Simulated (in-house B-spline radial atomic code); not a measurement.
# Tm⁴⁴⁺: ionisation energy by several methods

How far do functionals differ on the ionisation energy of Tm⁴⁴⁺? Each run solves Tm⁴⁴⁺ and then the next ion ([Ar] 3d6).

Program: in-house B-spline radial atomic code version 1. Level of theory: scalar-relativistic (X2C), several functionals, spin-polarised; spherical all-electron atom at the radial basis limit. These are calculated values, not measurements, unless marked.

## 1. The atom as given

```
element       : thulium (Z = 69)
charge        : +44
electrons     : 25
configuration : [Ar] 3d7
nucleus       : Fermi, rms radius 5.226 fm
```

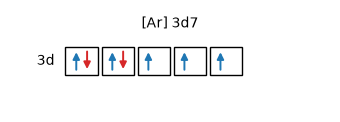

Occupation of the outer shells (arrows by Hund's rule).

Where spins are not typed, each open shell is filled with up spins first.

## 2. RPBE

Settings, as recorded:

```ini
Z = 69
electrons = 25.0
configuration = [Ar] 3d7
hamiltonian = x2c
method = rpbe,pbe
spin_polarised = True
nucleus = fermi
rms_radius = 5.2256
mass_number = 169
atomic_mass = 168.934218956
speed_of_light = 137.035999084
```

Results of the run (chosen fields of its result record, rounded):

```text
{
  "status": "converged",
  "scf [iteration, energy, orbital gradient]": [
    [1, -12039.899042, 6.41],
    [2, -12101.6358749, 1.01],
    [3, -12103.2326982, 0.414],
    [4, -12103.5100827, 0.171],
    [5, -12103.5655674, 0.0302],
    [6, -12103.5673482, 8.11e-05],
    [7, -12103.5673482, 2.31e-06],
    [8, -12103.5673482, 1.91e-08]
  ],
  "energy [hartree]": {"total": -12103.5673482, "kinetic": 13539.1906346, "nuclear": -27579.5274597, "coulomb": 2141.52576582, "xc": -204.756288857},
  "orbitals [hartree, bohr; first row names the columns]": [
    ["name", "occ", "eps", "<r>", "<r^2>", "<1/r>", "r_max"],
    ["1s up", 1.0, -2259.9225, 0.019247, 0.00051594, 85.78, 0.011709],
    ["1s down", 1.0, -2259.9192, 0.019247, 0.00051592, 85.781, 0.011709],
    ["2s up", 1.0, -452.22142, 0.08383, 0.008361, 19.99, 0.071619],
    ["2s down", 1.0, -451.76293, 0.083773, 0.0083501, 20.008, 0.071583],
    ["2p up", 3.0, -410.44896, 0.074588, 0.0068018, 17.214, 0.057902],
    ["2p down", 3.0, -410.09427, 0.074523, 0.0067897, 17.227, 0.057867],
    ["3s up", 1.0, -160.6514, 0.21265, 0.051693, 7.4937, 0.19918],
    ["3s down", 1.0, -160.15298, 0.21293, 0.051826, 7.4766, 0.19932],
    ["3p up", 3.0, -147.93337, 0.20992, 0.051022, 6.7337, 0.19478],
    ["3p down", 3.0, -147.42288, 0.21028, 0.051186, 6.7176, 0.19496],
    ["3d up", 5.0, -133.11951, 0.18832, 0.041184, 6.3165, 0.15703],
    ["3d down", 2.0, -132.47317, 0.18874, 0.041384, 6.3056, 0.15732]
  ],
  "sum_r [bohr^k]": {"-1": 414.399, "1": 3.658697, "2": 0.7573489},
  "ionisation_energy [hartree]": 134.619935
}
```

Run time: 0.22 s. Hardware: 1 thread, shared host.

The run also solves the next ion with the same method; the record keeps the difference, ionisation_energy.

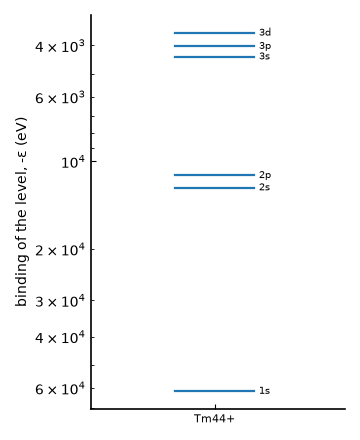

Orbital energies of this run on a logarithmic scale (up spins).

## 3. BP86

Settings: those of step 2 with these lines changed.

```diff
@@ -4,3 +4,3 @@
 hamiltonian = x2c
-method = rpbe,pbe
+method = b88,p86
 spin_polarised = True
```

From the record:

```text
{
  "status": "converged",
  "scf [iteration, energy, orbital gradient]": [
    [1, -12040.6997491, 6.39],
    [2, -12102.5118452, 1.02],
    [3, -12104.1186995, 0.417],
    [4, -12104.3976896, 0.173],
    [5, -12104.4534952, 0.0303],
    [6, -12104.4552843, 8.82e-05],
    [7, -12104.4552843, 1.49e-06],
    [8, -12104.4552843, 2.63e-08]
  ],
  "energy [hartree]": {"total": -12104.4552843, "kinetic": 13539.9299765, "nuclear": -27580.4252895, "coulomb": 2141.69425315, "xc": -205.654224489},
  "orbitals [hartree, bohr; first row names the columns]": [
    ["name", "occ", "eps", "<r>"],
    ["1s up", 1.0, -2260.1543, 0.019248],
    ["1s down", 1.0, -2260.1489, 0.019248],
    ["2s up", 1.0, -452.25087, 0.083828],
    ["2s down", 1.0, -451.79851, 0.083777],
    ["2p up", 3.0, -410.5197, 0.074578],
    ["2p down", 3.0, -410.16569, 0.074518],
    ["3s up", 1.0, -160.65417, 0.21265],
    ["3s down", 1.0, -160.16182, 0.21293],
    ["3p up", 3.0, -147.94704, 0.20991],
    ["3p down", 3.0, -147.44521, 0.21025],
    ["3d up", 5.0, -133.12626, 0.1883],
    ["3d down", 2.0, -132.49927, 0.1887]
  ],
  "sum_r [bohr^k]": {"-1": 414.4095, "1": 3.658352, "2": 0.7571708},
  "ionisation_energy [hartree]": 134.650392
}
```

It took 0.15 s on 1 thread, shared host.

## 4. The ladder

| method | rung | total energy (hartree) | ΔSCF (eV) | −ε highest (eV) | ΔSCF less tabulated (eV) |
| --- | --- | --- | --- | --- | --- |
| RPBE | GGA | -12103.5673 | 3663.20 | 3604.78 (3d down) | +10.20 |
| BP86 | GGA | -12104.4553 | 3664.02 | 3605.49 (3d down) | +11.02 |

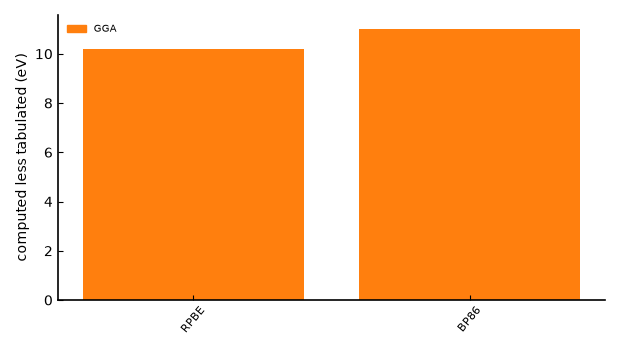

Error of each method against the tabulated value; one colour a rung.

Against the tabulated ionisation energy, 3653 ± 4 eV (tabulated theoretical; NIST Atomic Spectra Database), the best here is RPBE (+10.20 eV) and the worst BP86 (+11.02 eV, or 0.30 %). All methods miss on the same side by much the same amount, which points to something that they share. Relativistic terms that these runs lack can be as large as the gaps between close methods, so the nearest may be so by luck. Spin-orbit coupling is left out. Open shells are averaged (over orientations, and over spins where the run is restricted), while tables refer to the lowest levels.

Members of this set that are not shown: 5 used exact exchange with fractional occupations of an open shell, which is unsound here.

What each method cost (CPU seconds, one thread, shared host; runs marked * also made radial tables):

| method | CPU time | miss (eV) |
| --- | --- | --- |
| BP86 | 0.15 s | +11.02 |
| RPBE | 0.22 s | +10.20 |
